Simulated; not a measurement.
Run report: Li₃Nb₂O₆ (charge +1), single-point calculation

System: Li₃Nb₂O₆ (defect cell, 11 atoms in the cell, total charge +1).
Method: DFT LDA, scalar-relativistic, plane waves, PAW, PAW set soft_1, no spin polarisation.

The structure derives from an entry of the Crystallography Open Database. Figures and captions count atoms from 1; the log counts them from 0 in places.

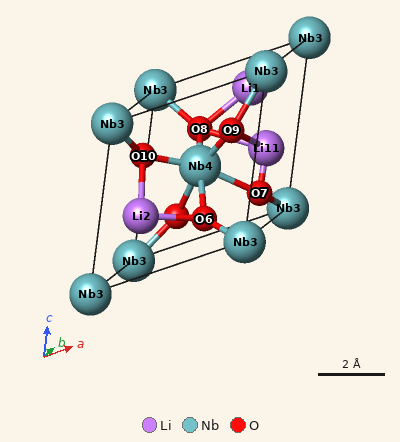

**Figure 1.** The structure (ball-and-stick view of the reduced cell, seen slightly off an axis; atoms are numbered from 1 in the order of the input).

### The input
```yaml
crystal:
  lattice:
    - [2.5332473132, 1.4625710182, 4.5629806715]
    - [-2.5332473132, 1.4625710182, 4.5629806715]
    - [0.0, -2.9251420364, 4.5629806715]
  atoms:
    - { symbol: Li, position: [0.2820905801, 0.2820905801, 0.2820905801] }
    - { symbol: Li, position: [0.7820905801, 0.7820905801, 0.7820905801] }
    - { symbol: Nb, position: [0.9985295606, 0.9985295606, 0.9985295606] }
    - { symbol: Nb, position: [0.4985295606, 0.4985295606, 0.4985295606] }
    - { symbol: O, position: [0.1062383897, 0.3667481032, 0.7180633663] }
    - { symbol: O, position: [0.7180633663, 0.1062383897, 0.3667481032] }
    - { symbol: O, position: [0.3667481032, 0.7180633663, 0.1062383897] }
    - { symbol: O, position: [0.2180633663, 0.8667481032, 0.6062383897] }
    - { symbol: O, position: [0.8667481032, 0.6062383897, 0.2180633663] }
    - { symbol: O, position: [0.6062383897, 0.2180633663, 0.8667481032] }
    - { symbol: Li, position: [0.4326836807, -0.0556898565, 0.0824851669] }
total_charge: 1
basis:
  ecutwfc: 420
kpoints:
  mp_grid: { grid: [6, 6, 6] }
hamiltonian:
  xc: lda
  pseudopotentials: { kind: paw, paw: { folder: soft_1 } }
scf:
  occupations: { method: gaussian, width: 0.05 }
output:
  forces: true
  stress: true
  eigenvalues: true
  write_density: true
  write_potential: true
  elf: true
  volumetric_format: npy
```

Launch command:
```bash
dft run input.yaml --threads 4 --pin off --max-ram 8192MiB --backend cpu --events-out ev --progress --plain --runs-dir out
```

### The program's output
```
Warning: [file] the record states the generating functional pbe (its physics header spells it `PBE`), which answers neither for hamiltonian.xc's functional nor for the lda family's — results may be inconsistent (PPs are generated against a specific XC)
Warning: [file] the record states the generating functional pbe (its physics header spells it `PBE`), which answers neither for hamiltonian.xc's functional nor for the lda family's — results may be inconsistent (PPs are generated against a specific XC)
Warning: [file] the record states the generating functional pbe (its physics header spells it `PBE`), which answers neither for hamiltonian.xc's functional nor for the lda family's — results may be inconsistent (PPs are generated against a specific XC)
Engine: dft, x86_64-unknown-linux-gnu
Pseudopotentials: kind: paw
Pseudopotential: Li, paw, valence charge 3, recommended cutoff 420 eV (normal), [file]
Pseudopotential: Nb, paw, valence charge 13, recommended cutoff 420 eV (normal), [file]
Pseudopotential: O, paw, valence charge 6, recommended cutoff 420 eV (normal), [file]
Functional definition: SPW92
  exchange = slater_x
  correlation = pw_c
Crystal: 11 atoms, lattice volume = 101.437 Å³
Basis set: ecut = 420 eV, 1947 PW (Γ)
Bands: 46, of which v1, the nominal top of the filled ones, is band 35 counted from 1 (34 counted from 0)
Symmetry: 1 space group operations
Space group: P1 (ITA 1), of the structure as read, at distance tolerance 4.7e-5 Å
k-points: 112 of 216 (time reversal used)
Non-local potential: Li, projectors of the file, l = 0: 3, l = 1: 2, l = 2: 1
Non-local potential: Nb, projectors of the file, l = 0: 3, l = 1: 2, l = 2: 2, l = 3: 1
Non-local potential: O, projectors of the file, l = 0: 2, l = 1: 2, l = 2: 1
PAW form: soft (Blöchl's): semilocal exchange-correlation on the pseudo side does not see the compensation charge
PAW frozen core: Nb, regenerated for the run's functional, and the local potential with it (the file was generated under x = pbe(κ = 0.804, μ = 0.2195149727645171), c = pbe(β = 0.06672455060314922))
PAW frozen core: O, regenerated for the run's functional, and the local potential with it (the file was generated under x = pbe(κ = 0.804, μ = 0.2195149727645171), c = pbe(β = 0.06672455060314922))
PAW one-centre angular grid: Li, 110 points (default); XC on 64 Gauss nodes
PAW one-centre angular grid: Nb, 590 points (default); XC on 64 Gauss nodes
PAW one-centre angular grid: O, 110 points (default); XC on 64 Gauss nodes
Initial density: superposition of atomic densities (chi_scale 0.1, normalization cell, long waves kept (reshape's long-wave potential 0.01 eV rms))
Initial wavefunctions: pseudopotential atomic-orbital guess
Functional: x = slater, c = lda
SCF iter   1: F=—  HF=-12845.958591 eV  |F-HF|=—  |Δ(HF+E_count)|=         —  Δρ=1.14e-1  dr2=1.27e1  ethr=3.10e-3  ⟨swp⟩=6.0  Hψ=21450  notcnv=0  defer=16
preconditioner: auto → Resta (q_TF=auto, 2.565 Å⁻¹)  ε∞=4.8  [insulator: Δε(μ)=3.865 eV  Ē_g=13.040 eV  σ=0.050 eV  W_gap=1.00  n_scr=26 (ndim 8)  ℏωp=25.5 eV  f_vac=0.000  D(μ)=0.00/eV (n_scr^D=0)  ε∞_Penn≈4.8]
SCF iter   2: F=—  HF=-12843.276848 eV  |F-HF|=—  |Δ(HF+E_count)|=    2.68e0  Δρ=5.05e-2  dr2=2.91e0  ethr=3.10e-3  ⟨swp⟩=2.0  Hψ=9408  notcnv=0  defer=560
SCF iter   3: F=—  HF=-12842.452150 eV  |F-HF|=—  |Δ(HF+E_count)|=   8.25e-1  Δρ=1.02e-2  dr2=1.32e-1  ethr=3.10e-3  ⟨swp⟩=2.0  Hψ=7758  notcnv=0  defer=560
SCF iter   4: F=—  HF=-12842.418401 eV  |F-HF|=—  |Δ(HF+E_count)|=   3.37e-2  Δρ=2.05e-3  dr2=5.15e-3  ethr=1.89e-4  ⟨swp⟩=2.9  Hψ=10306  notcnv=0  defer=560
SCF iter   5: F=—  HF=-12842.418127 eV  |F-HF|=—  |Δ(HF+E_count)|=   2.74e-4  Δρ=4.81e-4  dr2=2.85e-4  ethr=7.36e-6  ⟨swp⟩=2.6  Hψ=7941  notcnv=0  defer=560
SCF iter   6: F=—  HF=-12842.418101 eV  |F-HF|=—  |Δ(HF+E_count)|=   2.58e-5  Δρ=1.45e-4  dr2=2.08e-5  ethr=4.08e-7  ⟨swp⟩=2.0  Hψ=6571  notcnv=0  defer=560
SCF iter   7: F=—  HF=-12842.418100 eV  |F-HF|=—  |Δ(HF+E_count)|=   9.92e-7  Δρ=2.86e-5  dr2=9.27e-7  ethr=2.97e-8  ⟨swp⟩=2.0  Hψ=6630  notcnv=0  defer=560
SCF iter   8: F=-12842.418100 eV  HF=-12842.418100 eV  |F-HF|=1.15e-8  |Δ(HF+E_count)|=   1.50e-8  Δρ=6.52e-6  dr2=5.84e-8  ethr=1.43e-10  ⟨swp⟩=16.7  Hψ=38673  notcnv=0
SCF 1 converged in 8 iterations: F = -12842.418100 eV  dr2 = 5.84e-8
  greatest PAW one-centre occupation: 1.002 electrons in one spin orbital (limit 2), on the Li atom at site 10 (counted from 0), in its partial waves of l = 0
SCF converged after 8 iterations
Free energy (F): -12842.418100 eV
Harris-Foulkes:  -12842.418100 eV  (|F-HF|=1.15e-8)
Internal energy: -12842.418100 eV  (E = F + TS)
E sigma→0 (E₀):  -12842.418100 eV
Fermi energy:    9.711026 eV
--- Per-component energies (eV) ---
  E_band       = -534.092067
  E_kinetic    = 1805.501073
  E_local      = -4064.093574  (includes V_loc(G=0)·N_el)
  E_nonlocal   = 456.076367
  E_hartree    = 1398.522241
  E_xc         = -775.724935
  E_vxc        = -974.843528  (∫ρ·V_xc dr)
  E_paw        = -6919.489487  (= ΣΔE_a)
  E_vpaw       = -553.781440  (= ΣTr[D̂ρ^β])
  E_aug_tail   = 0.005754  (compensation charges beyond the density's cutoff)
  E_ewald      = -4744.648455
  E_core_change = 1.432916  (= ΣΔE_core)
  E_smearing   = -0.000000  (= −TS)
  E_closure    = -0.000000  (closes the sum)
  E_deformation_potential = 19.943603  (in the stress; not in F)
  Σ components = -12842.418100   (vs F -12842.418100, Δ=0.00e0)
--- Forces (eV/Å), atoms counted from 1 ---
  atom   1  Li    -0.48267240    -0.14820009     0.82306817
  atom   2  Li     1.50618431     1.28088618    -0.68040586
  atom   3  Nb    -1.38914464    -0.10708465    -1.18581667
  atom   4  Nb     1.97116230    -2.40623832     0.07611869
  atom   5  O      0.36245220    -0.26482486     0.16241973
  atom   6  O      0.10434349     0.22770872     0.03611966
  atom   7  O      2.45564989    -2.35267454    -6.06336653
  atom   8  O      0.12795369     0.78983111    -0.44467194
  atom   9  O     -0.69775920     0.13045760    -0.47457533
  atom  10  O      0.05073575     0.15078042     0.46249455
  atom  11  Li    -4.00889363     2.69933343     7.28862930
  max |Σ_I F_I| component: 2.50e-5 eV/Å
--- Stress (GPa, compression-positive) ---
       18.557888      -5.930869      -2.668987
       -5.930868      20.842967       6.174107
       -2.668986       6.174106      29.622270
  P = ⅓ Tr σ = 23.0077 GPa (230.077 kbar)
--- Band table (eV; the first three rows and the last of 112) ---
  k-point 0: bands = ["-45.7914", "-45.7221", "-34.2031", "-33.3014", "-32.9234", "-22.3420", "-22.1890", "-22.1225", "-22.0488", "-21.9696", "-21.8930", "-8.8190", "-8.2281", "-7.9680", "-7.5822", "-6.7958", "-6.6318", "3.0799", "3.3545", "3.6206", "3.6647", "3.7762", "4.6430", "5.4686", "5.6133", "5.8221", "6.4181", "6.5670", "7.0325", "7.2345", "7.4520", "7.4901", "7.5653", "7.9611", "8.0117", "11.3756", "11.5822", "11.9524", "13.0369", "13.2630", "13.5708", "15.5844", "15.9696", "16.2179", "17.5632", "18.2825"]
  k-point 1: bands = ["-45.7910", "-45.7224", "-34.2038", "-33.3015", "-32.9234", "-22.3318", "-22.1792", "-22.1129", "-22.0525", "-21.9826", "-21.9072", "-8.7266", "-8.1657", "-7.8981", "-7.6504", "-6.8921", "-6.7450", "3.1918", "3.4526", "3.5548", "3.8504", "4.0745", "4.6326", "5.2697", "5.4249", "5.7109", "6.3557", "6.5460", "6.9512", "7.1094", "7.4020", "7.4317", "7.7139", "7.8413", "7.9693", "11.4531", "11.7232", "11.9419", "13.1038", "13.3041", "13.5071", "15.8141", "15.9681", "16.2293", "17.7137", "18.3058"]
  k-point 2: bands = ["-45.7901", "-45.7231", "-34.2054", "-33.3018", "-32.9234", "-22.3088", "-22.1566", "-22.0990", "-22.0456", "-22.0131", "-21.9454", "-8.4898", "-8.0051", "-7.8072", "-7.7074", "-7.1592", "-7.0153", "3.4426", "3.6440", "3.8549", "4.2377", "4.4570", "4.6902", "4.8627", "5.0923", "5.3776", "6.0060", "6.3177", "6.7021", "6.9808", "7.2901", "7.5756", "7.6582", "7.7367", "7.9982", "11.6506", "11.9652", "12.3305", "12.8106", "13.2140", "13.3918", "15.9374", "16.3800", "16.7536", "17.7887", "18.0991"]
  k-point 111: bands = ["-45.7900", "-45.7234", "-34.2041", "-33.3014", "-32.9236", "-22.3091", "-22.1377", "-22.0901", "-22.0368", "-22.0093", "-21.9907", "-8.4054", "-8.0254", "-7.6274", "-7.5109", "-7.4497", "-7.2315", "3.8390", "3.9899", "4.1809", "4.4684", "4.5991", "4.7411", "5.0096", "5.1133", "5.3139", "5.3532", "5.7352", "5.7972", "6.8310", "7.2140", "7.4564", "7.6810", "7.7702", "7.8639", "12.3289", "12.7104", "12.8815", "12.9649", "12.9807", "13.1111", "16.3570", "16.8500", "16.9753", "17.0891", "17.1553"]
```

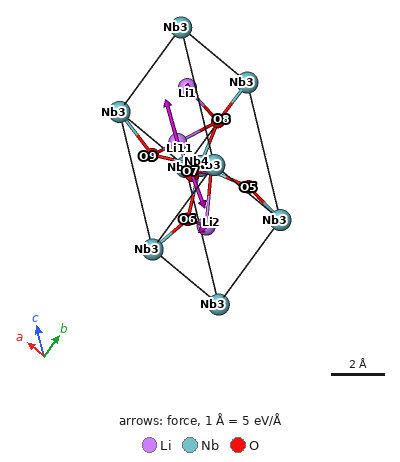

**Figure 2.** Forces on the atoms as pink arrows (ball-and-stick view of the reduced cell, seen at an oblique angle; atoms are numbered from 1 in the order of the input); the smallest are left out. The largest act on Li11 (8.75 eV/Å); O7 (6.95 eV/Å); Nb4 (3.11 eV/Å). The geometry is not a stationary point of this energy.

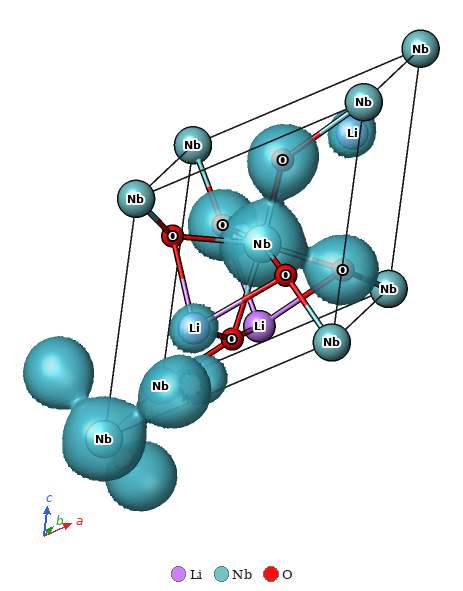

**Figure 3.** Isosurface of the valence charge density (pseudo) at 1 e/Å³ (cyan), seen slightly off an axis. Sticks mark near contacts. The outline is the calculation cell. At this value the density breaks into separate islands; it holds about 70 % of the electrons treated as valence (semicore included). It is pinched off along the Nb–O (2.09 Å) contacts. On the grid the lowest density along these lines, outside the cores, is 1.2 e/Å³ (Li–O, 1.38 Å), 1.1 e/Å³ (Nb–O, 1.88 Å) and 0.66 e/Å³ (Nb–O, 2.09 Å). Core electrons are frozen (PAW), so the fields are smoothed inside the atomic spheres.

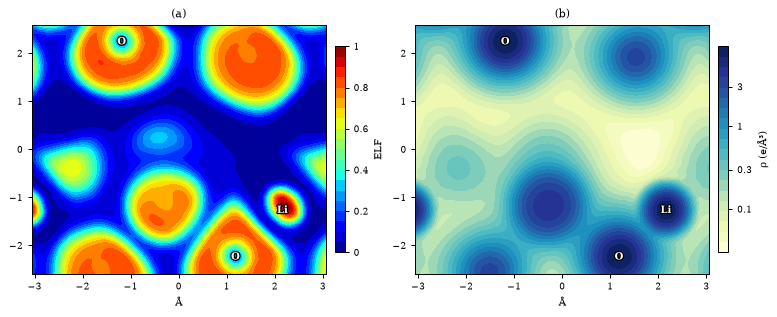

**Figure 4.** (a) ELF; (b) valence pseudo-density on the (001) plane of the calculation cell. The section cuts through O and Li sites. Li–O (1.38 Å): ρ at the midpoint is about 1.4 e/Å³; the ELF is about 0.65 at the midpoint. Away from the nuclei the density in this plane falls to 0.03 e/Å³ at its lowest. The strong features right at Li lie inside the PAW spheres (semicore, d or f shells) and say nothing about bonding.

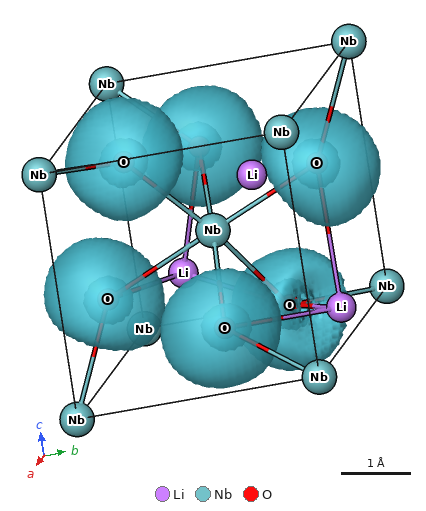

**Figure 5.** Isosurface of the electron localisation function at 0.7 (cyan), seen slightly off an axis. Core shells and regions of very low density are left out. Sticks mark near contacts. The outline is the calculation cell. Along the contacts the grid gives the following. Li–O (1.38 Å): the ELF is about 0.65 at the midpoint. Nb–O (1.88 Å): the ELF peaks at about 0.80 in the valence shell of O, 0.5 Å from its nucleus, and drops to about 0.30 between the two atoms.

### Summary

| quantity | value |
| --- | --- |
| outcome | converged |
| electrons treated | 70 |
| free energy | −12842.4181 eV |
| Fermi energy | 9.711 eV |
| gap on the k-point mesh | 3.29 eV |
| pressure | 23.01 GPa |
| largest force (length of the vector) | 8.745 eV/Å |
| hardware | 4 threads of Intel Xeon (Sapphire Rapids), 32 GiB of memory available, shared host |
| wall time | 11 s (CPU time 42 s) |
| peak memory | 0.73 GiB |

Warnings of the run: the PAW datasets were made with another functional.
